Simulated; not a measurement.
# Single-point calculation of C (part 1 of 2)

C (slab, 31 atoms in the cell), computed with DFT PBE, scalar-relativistic, plane waves, PAW, no spin polarisation.

The structure derives from an entry of the Crystallography Open Database. It belongs to a series of runs on one base structure; here: C vacancy. Figures and captions count atoms from 1; the log counts them from 0 in places.

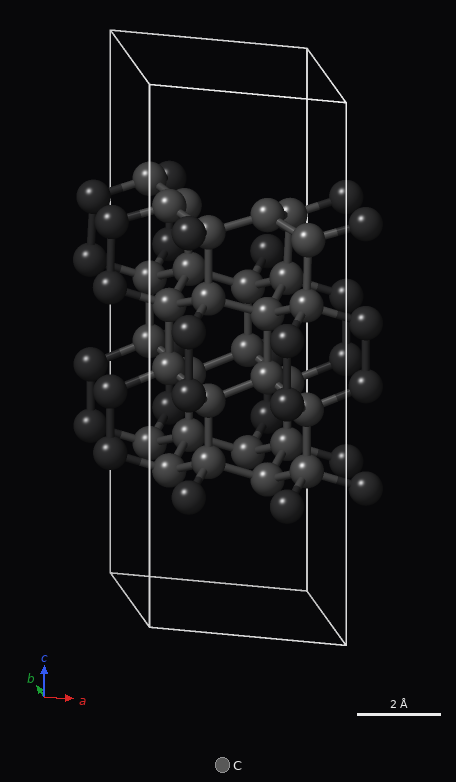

Fig. 1: The structure (ball-and-stick view of the cell of the calculation, with the vacuum cut short, seen slightly off an axis; neighbours outside the cell are drawn fainter). An atom can appear more than once, as a periodic image. Near neighbours in the periodic cell (some may lie outside the picture): C has 3 C at 1.45 to 1.61 Å; C has 4 C at 1.50 to 1.66 Å.

**Key numbers**

| quantity | value |
| --- | --- |
| outcome | converged |
| electrons treated | 124 |
| free energy | −7755.6339 eV |
| work function, top face | 5.24 eV |
| work function, bottom face | 5.97 eV |
| Fermi energy | 0.923 eV |
| gap on the k-point mesh | none (metallic) |
| work function (upper face) | 5.24 eV |
| largest force (length of the vector) | 4.527 eV/Å |
| hardware | 4 threads of Arm Neoverse V1, 24 GiB of memory available, shared host |
| wall time | 99 s (CPU time 6.5 min) |
| peak memory | 2.5 GiB |

**Notes**

Notes on the run: the exchange-correlation potential is rough where the density is thin.

**The input**
```yaml
crystal:
  lattice:
    - [5.04419768, 0.0, 0.0]
    - [-2.52209884, 4.36840334, 0.0]
    - [0.0, 0.0, 23.6927250734]
  atoms:
    - { symbol: C, position: [0.1666666665, 0.3333333331, 0.3587599136] }
    - { symbol: C, position: [0.1666666661, 0.8333333326, 0.3587599136] }
    - { symbol: C, position: [0.6666666669, 0.3333333331, 0.3587599136] }
    - { symbol: C, position: [0.6666666665, 0.8333333326, 0.3587599136] }
    - { symbol: C, position: [0.3333333335, 0.1666666665, 0.3804891593] }
    - { symbol: C, position: [0.3333333331, 0.6666666661, 0.3804891593] }
    - { symbol: C, position: [0.8333333339, 0.1666666665, 0.3804891593] }
    - { symbol: C, position: [0.8333333335, 0.6666666661, 0.3804891593] }
    - { symbol: C, position: [0.3333333335, 0.1666666665, 0.4456768858] }
    - { symbol: C, position: [0.3333333331, 0.6666666661, 0.4456768858] }
    - { symbol: C, position: [0.8333333339, 0.1666666665, 0.4456768858] }
    - { symbol: C, position: [0.8333333335, 0.6666666661, 0.4456768858] }
    - { symbol: C, position: [0.1666666665, 0.3333333331, 0.4674061315] }
    - { symbol: C, position: [0.1666666661, 0.8333333326, 0.4674061315] }
    - { symbol: C, position: [0.6666666669, 0.3333333331, 0.4674061315] }
    - { symbol: C, position: [0.6666666665, 0.8333333326, 0.4674061315] }
    - { symbol: C, position: [0.1669252454, 0.3330747542, 0.5343821282] }
    - { symbol: C, position: [0.1669252449, 0.8338504903, 0.5343821282] }
    - { symbol: C, position: [0.6661495093, 0.3330747542, 0.5343821282] }
    - { symbol: C, position: [0.6666666665, 0.8333333326, 0.5345751177] }
    - { symbol: C, position: [0.3333333335, 0.1666666665, 0.5540225973] }
    - { symbol: C, position: [0.3381381496, 0.6690690744, 0.5565137788] }
    - { symbol: C, position: [0.8309309256, 0.16186185, 0.5565137788] }
    - { symbol: C, position: [0.8309309252, 0.6690690744, 0.5565137788] }
    - { symbol: C, position: [0.3333333335, 0.1666666665, 0.6242933692] }
    - { symbol: C, position: [0.3088077892, 0.6544038942, 0.6244370509] }
    - { symbol: C, position: [0.8455961058, 0.1911922103, 0.6244370509] }
    - { symbol: C, position: [0.8455961054, 0.6544038942, 0.6244370509] }
    - { symbol: C, position: [0.1665792041, 0.3334207954, 0.639414358] }
    - { symbol: C, position: [0.1665792037, 0.8331584079, 0.639414358] }
    - { symbol: C, position: [0.6668415917, 0.3334207954, 0.639414358] }
basis:
  ecutwfc: 600.0
  fft_grid_basis: typed
kpoints:
  mp_grid: { grid: [12, 12, 1] }
hamiltonian:
  xc: pbe
  pseudopotentials: { kind: paw }
scf:
  occupations: { method: gaussian, width: 0.1 }
output:
  forces: true
  eigenvalues: true
  band_densities:
    - { e_range: [-2.0, -1.0] }
    - { e_range: [-1.0, -0.5] }
    - { e_range: [-0.5, -0.25] }
    - { e_range: [-0.25, 0.0] }
    - { e_range: [0.0, 0.25] }
    - { e_range: [0.25, 0.5] }
    - { e_range: [0.5, 1.0] }
    - { e_range: [1.0, 1.5] }
  band_residual_tolerance: 1.0e-05
  write_potential: true
  elf: true
  write_density: true
  volumetric_format: npy
efield:
  axis: 3
  dipole_correction: true
  ramp_width: 0.04
checkpoint:
  read: start.run
  write: ck
  compress: false
  write_wavefunctions: false
  write_every: 100000
```

Launch command:
```bash
dft run input.yaml --threads 4 --pin off --max-ram 8847MiB --backend cpu --events-out ev --progress --plain --runs-dir out
```

**Log**
```
Engine: dft, aarch64-unknown-linux-gnu
Pseudopotentials: kind: paw
Pseudopotential: C, paw, valence charge 4, recommended cutoff 420 eV (normal), C.paw
Functional definition: PBE
  parameter kappa = 0.804
  parameter beta = 0.06672455060314922
  exchange = pbe_x(kappa = kappa, mu = beta*pi^2/3)
  correlation = pbe_c(beta = beta)
Crystal: 31 atoms, lattice volume = 522.071 Å³
Basis set: ecut = 600 eV, 17405 PW (Γ), exchange–correlation on 90×90×384 points (8 copies of the dense FFT grid, shifted against one another)
Bands: 93, of which v1, the nominal top of the filled ones, is band 62 counted from 1 (61 counted from 0)
Symmetry: 6 space group operations
Space group: P3m1 (ITA 156), of the structure as read, at distance tolerance 8.1e-5 Å
k-points: 19 of 144 (time reversal used)
Non-local potential: C, projectors of the file, l = 0: 2, l = 1: 2, l = 2: 1
PAW form: soft (Blöchl's): semilocal exchange-correlation on the pseudo side does not see the compensation charge
PAW one-centre angular grid: C, 110 points (default); XC on 64 Gauss nodes
Initial density: read from a saved state, or passed on in memory by an earlier SCF of this step, an earlier step, the calling program or the single point that the run made first
Stability of the state it starts from, as read at its close in the unpolarized treatment: not read negative (Ritz values of 1 − χ₀K, real part plus size of imaginary part, from 1.1 to 1.2, by its mixing steps under the symmetry group of the SCF that read it)
Initial wavefunctions: pseudopotential atomic-orbital guess
Functional: x = pbe(κ = 0.804, μ = 0.2195149727645171), c = pbe(β = 0.06672455060314922)
iter 1 solved again at ethr=1.35e-6 eV; its pass at ethr=3.10e-3 eV (dr2=1.67e-3 eV) is discarded
SCF iter   1: F=—  HF=-7755.633570 eV  |F-HF|=—  |Δ(HF+E_count)|=         —  Δρ=1.37e-4  dr2=9.40e-4  ethr=1.35e-6  p=0.089 e·Å  D=3.09e-2 V/Å  ΔV_dip=-0.73 eV  dr2_dipole=4.39e-4  V_vac-E_F(+/−)=5.24/5.97 eV  ⟨swp⟩=11.5  Hψ=23106  notcnv=0  defer=20
efield: sawtooth ramp at fractional position 0.9800 (handed on by an earlier solve), width 0.0400; the density the first Hamiltonian is built on has a dipole p = 0.089 e·Å; the dipole correction subtracts the counter field D = 3.09e-2 V/Å, which shifts the + side's vacuum level by -0.73 eV against the − side's; the planar-averaged density in the ramp window peaks in size at 2.3e-8 e/Å³
preconditioner: auto → LDOS  [metal: Δε(μ)=0.007 eV  Ē_g=15.038 eV  σ=0.100 eV  W_gap=0.04  n_scr=94 (ndim 8)  ℏωp=18.1 eV  f_vac=0.586  D(μ)=24.31/eV (n_scr^D=218)  β→1.0]
SCF iter   2: F=—  HF=-7755.633550 eV  |F-HF|=—  |Δ(HF+E_count)|=   1.98e-5  Δρ=3.46e-5  dr2=8.57e-6  ethr=7.58e-7  p=0.089 e·Å  D=3.07e-2 V/Å  ΔV_dip=-0.73 eV  dr2_dipole=1.99e-7  V_vac-E_F(+/−)=5.24/5.97 eV  ⟨swp⟩=1.3  Hψ=1912  notcnv=0  defer=18
SCF iter   3: F=—  HF=-7755.633889 eV  |F-HF|=—  |Δ(HF+E_count)|=   3.39e-4  Δρ=1.88e-5  dr2=2.73e-6  ethr=8.06e-11  p=0.089 e·Å  D=3.07e-2 V/Å  ΔV_dip=-0.73 eV  dr2_dipole=4.12e-8  V_vac-E_F(+/−)=5.24/5.97 eV  ⟨swp⟩=47.7  Hψ=26462  notcnv=0
SCF iter   4: F=—  HF=-7755.633890 eV  |F-HF|=—  |Δ(HF+E_count)|=   4.31e-7  Δρ=1.51e-5  dr2=2.22e-6  ethr=2.20e-9  p=0.088 e·Å  D=3.07e-2 V/Å  ΔV_dip=-0.73 eV  dr2_dipole=1.90e-7  V_vac-E_F(+/−)=5.24/5.97 eV  ⟨swp⟩=1.9  Hψ=1943  notcnv=0
SCF iter   5: F=—  HF=-7755.633889 eV  |F-HF|=—  |Δ(HF+E_count)|=   3.24e-7  Δρ=9.79e-6  dr2=1.24e-6  ethr=1.79e-9  p=0.088 e·Å  D=3.06e-2 V/Å  ΔV_dip=-0.73 eV  dr2_dipole=2.88e-7  V_vac-E_F(+/−)=5.24/5.96 eV  ⟨swp⟩=1.0  Hψ=1517  notcnv=0
SCF iter   6: F=—  HF=-7755.633890 eV  |F-HF|=—  |Δ(HF+E_count)|=   5.01e-7  Δρ=3.79e-6  dr2=3.06e-7  ethr=9.97e-10  p=0.088 e·Å  D=3.06e-2 V/Å  ΔV_dip=-0.73 eV  dr2_dipole=8.86e-8  V_vac-E_F(+/−)=5.24/5.96 eV  ⟨swp⟩=1.6  Hψ=1588  notcnv=0
SCF iter   7: F=-7755.633890 eV  HF=-7755.633890 eV  |F-HF|=3.25e-8  |Δ(HF+E_count)|=   9.36e-8  Δρ=1.67e-6  dr2=5.99e-8  ethr=8.06e-11  p=0.088 e·Å  D=3.06e-2 V/Å  ΔV_dip=-0.73 eV  dr2_dipole=4.53e-9  V_vac-E_F(+/−)=5.24/5.96 eV  ⟨swp⟩=32.8  Hψ=20137  notcnv=0
SCF 1 converged in 7 iterations: F = -7755.633890 eV  dr2 = 5.99e-8
  greatest PAW one-centre occupation: 0.660 electrons in one spin orbital (limit 2), on the C atom at site 30 (counted from 0), in its partial waves of l = 0
```

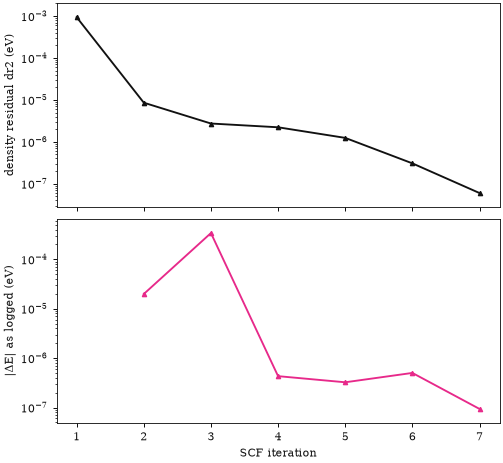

Fig. 2: Convergence of the self-consistent field: density residual dr2 and size of the energy change against the SCF iteration. The residual falls at every step.

```
WARN: The input density's exchange-correlation potential varies sharply where the density is thin. Do not read a vacuum level from v_tot or v_xc, or from such a field of the output density. On a cell that repeats whose density bears no net charge and no dipole along the vacuum's axis use v_es (v_loc + v_h of the components); under efield.dipole_correction with no amplitude use v_es + v_field, which holds any external_charges[].barrier, or the levels of the report's work_function block, which leave it out; under a non-zero efield.amplitude the vacuum is tilted and has no level; on a cell that repeats and bears such a dipole with no correction it is tilted too, and efield.dipole_correction with no amplitude gives each side of its ramp a level where efield: is served; in a cell that repeats whose density bears a net charge (total_charge, or a fill off its count) it is curved and has none; of a slab under crystal.periodic whose density bears no net charge use v_es, which has a level on each side, short of where the two are joined; of another it falls or rises all the way out and has none; of a slab beside external_charges read slab_vacuum_level instead, which it has where they leave it neutral. The grid or the basis barely resolves most such structure, and the values can differ between equally converged runs; as a rule a tighter scf.convergence.dr2_threshold does not remove it. Where the density itself ripples (under the LDA too) a higher basis.ecutwfc lessens it. The files hold the spikes' plane waves up to the density's cutoff. Files: v_tot and the like, and their columns of v_z.tsv (output.write_potential); v_xc and the like, and their columns of v_comp_z.tsv (output.write_potential_components); where files of the output density stand in their place, no point of their own thin density is over the threshold below, and this is of outcome.potential() and, of a run that writes arrays (npy), the arrays of these names. Measured: with its Gaussian average of σ = 0.25 Å subtracted twice, the exchange-correlation potential is over 0.1 eV at 9 of the grid points where the equally averaged density (valence and model cores) is under 1e-3 e/Å³, and 0.166 eV at the most among them, at an averaged density of 2.8e-7 e/Å³. See output.write_potential in the manual, Limitations
SCF converged after 7 iterations
Free energy (F): -7755.633890 eV
Harris-Foulkes:  -7755.633890 eV  (|F-HF|=3.25e-8)
Internal energy: -7755.512184 eV  (E = F + TS)
E sigma→0 (E₀):  -7755.573037 eV
Entropy (-TS):   -0.121706 eV (-3.926 meV/atom)
Fermi energy:    0.923396 eV
Dipole field:    D = 0.030688 V/Å  (p = 0.088539 e·Å, saw-weighted, corrected)
Work function:   Φ+ = 5.2384 eV   Φ− = 5.9655 eV
Levels:          The Fermi level and band energies are counted from a zero that moves with the ramp; work functions are not
--- Per-component energies (eV) ---
  E_band       = -1001.149386
  E_kinetic    = 2805.336895
  E_local      = -110655.907409  (includes V_loc(G=0)·N_el)
  E_nonlocal   = 830.981580
  E_hartree    = 54033.291927
  E_xc         = -1490.057314
  E_vxc        = -1847.451684  (∫ρ·V_xc dr)
  E_paw        = -3071.689473  (= ΣΔE_a)
  E_vpaw       = -201.086856  (= ΣTr[D̂ρ^β])
  E_aug_tail   = 0.000039  (compensation charges beyond the density's cutoff)
  E_efield     = 0.001359  (sawtooth field / dipole correction)
  E_vefield    = 0.332924  (∫n·V_field dr)
  E_ewald      = 49792.530212
  E_smearing   = -0.121706  (= −TS)
  E_closure    = 0.000000  (closes the sum)
  Σ components = -7755.633890   (vs F -7755.633890, Δ=0.00e0)
```
